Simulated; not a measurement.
# A series of single points on NbN

System: NbN (P6₃/mmc, 4 atoms in the cell).
Method: DFT PBEsol, scalar-relativistic, plane waves, PAW, PAW set soft_1, no spin polarisation.

The 6 runs differ only in the geometry, by a strain of the cell at fixed fractional positions. Against run 3, the strain is εzz = η. The structure derives from an entry of the Crystallography Open Database.

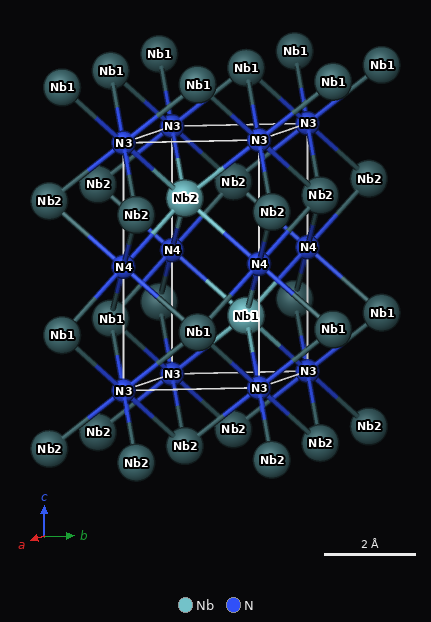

Figure 1. The structure of run 3 (ball-and-stick view of the cell of the calculation, seen slightly off an axis; neighbours outside the cell are drawn fainter; atoms are numbered from 1 in the order of the input). An atom can appear more than once, as a periodic image.

### Input of run 3
```yaml
crystal:
  lattice:
    - [3.0272, 0.0, 0.0]
    - [-1.5136, 2.6216321023, 0.0]
    - [0.0, 0.0, 5.5088887694]
  atoms:
    - { symbol: Nb, position: [0.3333333333, 0.6666666667, 0.25] }
    - { symbol: Nb, position: [0.6666666667, 0.3333333333, 0.75] }
    - { symbol: "N", position: [0.0, 0.0, 0.0] }
    - { symbol: "N", position: [0.0, 0.0, 0.5] }
basis:
  ecutwfc: 520.0
kpoints:
  mp_grid: { grid: [15, 15, 8] }
hamiltonian:
  xc: pbesol
  pseudopotentials: { kind: paw, paw: { folder: soft_1 } }
scf:
  occupations: { method: gaussian, width: 0.15 }
output:
  forces: true
  stress: true
  eigenvalues: true
```

Command:
```bash
dft run input.yaml --threads 2 --pin off --max-ram 4096MiB --backend cpu --events-out ev --progress --plain --runs-dir out
```

Lattice vectors (Å) and fractional positions of run 3:
```
   3.027200    0.000000    0.000000
  -1.513600    2.621632    0.000000
   0.000000    0.000000    5.508889
Nb  0.333333  0.666667  0.250000
Nb  0.666667  0.333333  0.750000
N   0.000000  0.000000  0.000000
N   0.000000  0.000000  0.500000
```

Run 4 differs from it as follows:
```diff
-    - [0.0, 0.0, 5.5088887694]
+    - [0.0, 0.0, 5.6007]
```

### Results, with one run withheld

| run | strain parameter η (%) | free energy per atom, from the lowest run given (meV) | pressure (GPa) |
| --- | --- | --- | --- |
| 1 | −5.0008 | 26.66 | 2.40 |
| 2 | −3.3326 | 5.45 | −3.71 |
| 3 | 0.0000 | 0.00 | −14.17 |
| 4 | 1.6666 | ? | ? |
| 5 | 3.3330 | 38.17 | −22.65 |
| 6 | 4.9994 | 71.68 | −26.24 |

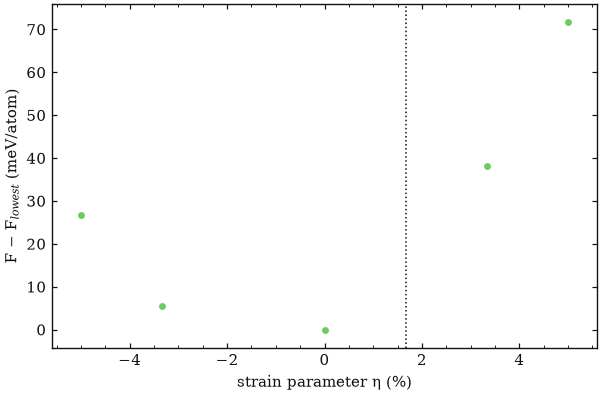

Figure 2. Free energy per atom of the runs given; the dotted line marks run 4.

Estimate the energy of run 4 from the others.

A cubic polynomial in the coordinate, fitted to the 5 runs given, misses them by at most 0.02 meV per atom. With x = η + 0.0002, it reads F = −0.023868 + 5.2297 x + 1.9674 x² − 0.029031 x³ (meV per atom). At run 4 it gives 14.02 meV per atom, and the run itself gives 14.02. The fit has its minimum at η = −1.2923 %.

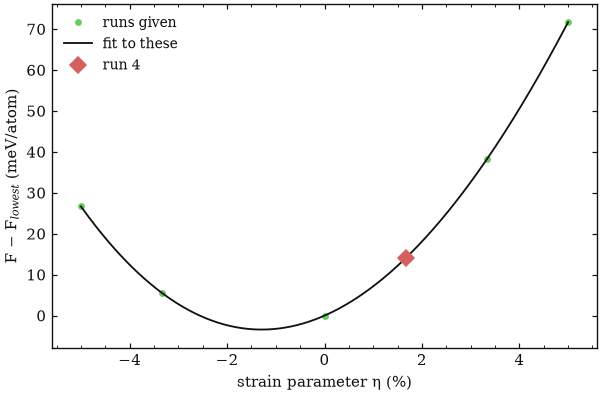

Figure 3. The fit and the withheld run.

### Output, shortened to warnings, some set-up lines, iterations and results (run 4)
```
Warning: [file] the record states the generating functional pbe (its physics header spells it `PBE`), which answers neither for hamiltonian.xc's functional nor for the pbesol family's — results may be inconsistent (PPs are generated against a specific XC)
Warning: [file] the record states the generating functional pbe (its physics header spells it `PBE`), which answers neither for hamiltonian.xc's functional nor for the pbesol family's — results may be inconsistent (PPs are generated against a specific XC)
Basis set: ecut = 520 eV, 1209 PW (Γ), exchange–correlation on 48×48×90 points (8 copies of the dense FFT grid, shifted against one another)
Symmetry: 24 space group operations
k-points: 135 of 1800
Initial density: superposition of atomic densities (chi_scale 0.1, normalization cell, long waves kept (reshape's long-wave potential 0.00 eV rms))
[...]
SCF iter   1: F=—  HF=-9754.341250 eV  |F-HF|=—  |Δ(HF+E_count)|=         —  Δρ=9.45e-2  dr2=5.15e0  ethr=3.10e-3  ⟨swp⟩=5.0  Hψ=12426  notcnv=0
SCF iter   2: F=—  HF=-9753.185668 eV  |F-HF|=—  |Δ(HF+E_count)|=    1.16e0  Δρ=4.35e-2  dr2=5.58e-1  ethr=3.10e-3  ⟨swp⟩=2.2  Hψ=5946  notcnv=0
SCF iter   3: F=—  HF=-9753.044719 eV  |F-HF|=—  |Δ(HF+E_count)|=   1.41e-1  Δρ=2.01e-2  dr2=1.13e-1  ethr=1.55e-3  ⟨swp⟩=2.5  Hψ=4647  notcnv=0
SCF iter   4: F=—  HF=-9753.017266 eV  |F-HF|=—  |Δ(HF+E_count)|=   2.75e-2  Δρ=1.97e-3  dr2=1.02e-3  ethr=3.14e-4  ⟨swp⟩=2.2  Hψ=4784  notcnv=0
SCF iter   5: F=—  HF=-9753.017392 eV  |F-HF|=—  |Δ(HF+E_count)|=   1.26e-4  Δρ=3.91e-4  dr2=5.78e-5  ethr=2.83e-6  ⟨swp⟩=2.6  Hψ=5485  notcnv=0
SCF iter   6: F=—  HF=-9753.017384 eV  |F-HF|=—  |Δ(HF+E_count)|=   7.83e-6  Δρ=6.21e-5  dr2=1.54e-6  ethr=1.61e-7  ⟨swp⟩=2.8  Hψ=4893  notcnv=0
SCF iter   7: F=-9753.017384 eV  HF=-9753.017384 eV  |F-HF|=3.47e-8  |Δ(HF+E_count)|=   2.39e-7  Δρ=1.53e-5  dr2=8.51e-8  ethr=2.78e-10  ⟨swp⟩=6.6  Hψ=13796  notcnv=0
SCF 1 converged in 7 iterations: F = -9753.017384 eV  dr2 = 8.51e-8
SCF converged after 7 iterations
Free energy (F): -9753.017384 eV
Harris-Foulkes:  -9753.017384 eV  (|F-HF|=3.47e-8)
Internal energy: -9753.006701 eV  (E = F + TS)
E sigma→0 (E₀):  -9753.012042 eV
Entropy (-TS):   -0.010683 eV (-2.671 meV/atom)
Fermi energy:    19.073689 eV
--- Per-component energies (eV) ---
  E_band       = -58.892720
  E_kinetic    = 999.466038
  E_local      = -1392.841058  (includes V_loc(G=0)·N_el)
  E_nonlocal   = 259.116327
  E_hartree    = 450.678733
  E_xc         = -447.593742
  E_vxc        = -550.953369  (∫ρ·V_xc dr)
  E_paw        = -6297.095052  (= ΣΔE_a)
  E_vpaw       = -275.036014  (= ΣTr[D̂ρ^β])
  E_aug_tail   = -0.000021  (compensation charges beyond the density's cutoff)
  E_ewald      = -3325.171543
  E_core_change = 0.433617  (= ΣΔE_core)
  E_smearing   = -0.010683  (= −TS)
  E_closure    = 0.000000  (closes the sum)
  Σ components = -9753.017384   (vs F -9753.017384, Δ=0.00e0)
--- Forces (eV/Å), atoms counted from 1 ---
  atom   1  Nb    -0.00000000     0.00000000     0.00000000
  atom   2  Nb     0.00000000    -0.00000000     0.00000000
  atom   3  N      0.00000000    -0.00000000    -0.00000000
  atom   4  N      0.00000000     0.00000000     0.00000000
  max |Σ_I F_I| component: 4.63e-18 eV/Å
--- Stress (GPa, compression-positive) ---
      -19.505323       0.000000       0.000000
        0.000000     -19.505323       0.000000
        0.000000       0.000000     -16.898405
  P = ⅓ Tr σ = -18.6364 GPa (-186.364 kbar)
```

The program warns: the PAW datasets were made with another functional.

Timing: 6 timed runs behind this (PBEsol single point; inputs of 4 atoms) needed 8 to 10 s of wall time each (median 9.1 s), on 2 threads of Arm Neoverse N1. The hosts were shared with other jobs. The program was a development build.
